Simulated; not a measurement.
System: C.

```
C
1.0
     2.51164    0.00000    0.00000
    -1.25582    2.17514    0.00000
     0.00000    0.00000    4.47292
C
4
Direct
  0.33333 0.66667 0.06273
  0.66667 0.33333 0.56273
  0.33333 0.66667 0.43727
  0.66667 0.33333 0.93727
```

Space group P6₃/mmc; changed on purpose from its base cell (mode 10 frozen in at +0.000 Å, normal strain along z +0.0700); not relaxed (largest force 0.5 eV/Å); computed pressure about −24 GPa in this cell; PAW files of the earlier set (soft_1).

These are results of DFT PBE, scalar-relativistic, plane waves, PAW, not measurements.

### What can the converged valence pseudo-density and electron localisation function tell about the bonding?

C–C (1.68 Å): ρ is about 1.2 e/Å³ halfway; the ELF peaks at about 0.95 between the atoms: a covalent bond.

### Does the calculation make it a metal, or give it a gap?

It is gapped, with a Kohn–Sham gap of 3.3 eV on the k-point mesh, an upper bound to the gap of this method.

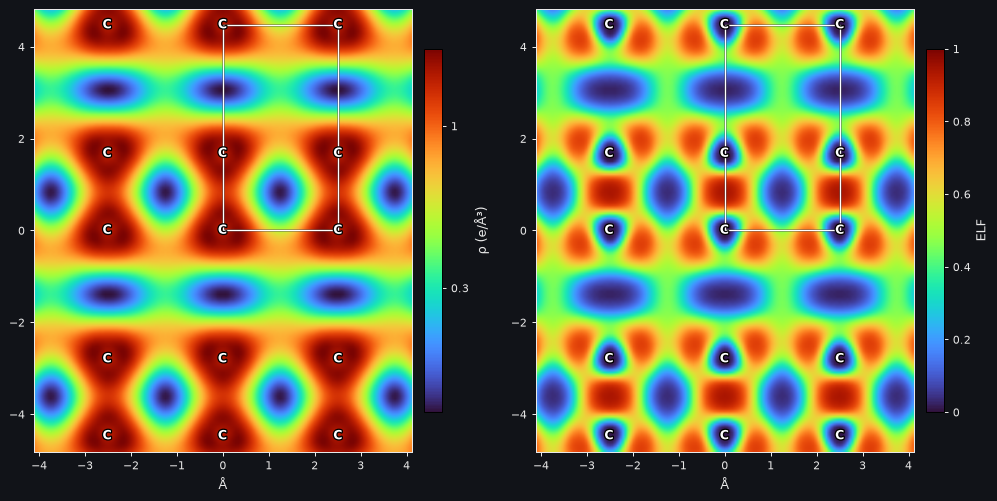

Computed valence pseudo-density and electron localisation function on the (100) plane of the conventional cell, in this order. Atoms just off the plane (C, 0.7 Å away) can leave unmarked features too.

The density is the valence pseudo-density of a PAW calculation; it isn't the true density close to the nuclei.

Timing: the PBE single point behind this (4 atoms in its input) needed 4.4 s (wall time) on one thread of Arm Neoverse N1, with a peak memory of 0.29 GiB. The command was `dft run input.yaml --threads 1 --pin off --max-ram 2048MiB --backend cpu --events-out ev --progress --plain --runs-dir out`. The host was shared, and the program was a development build.
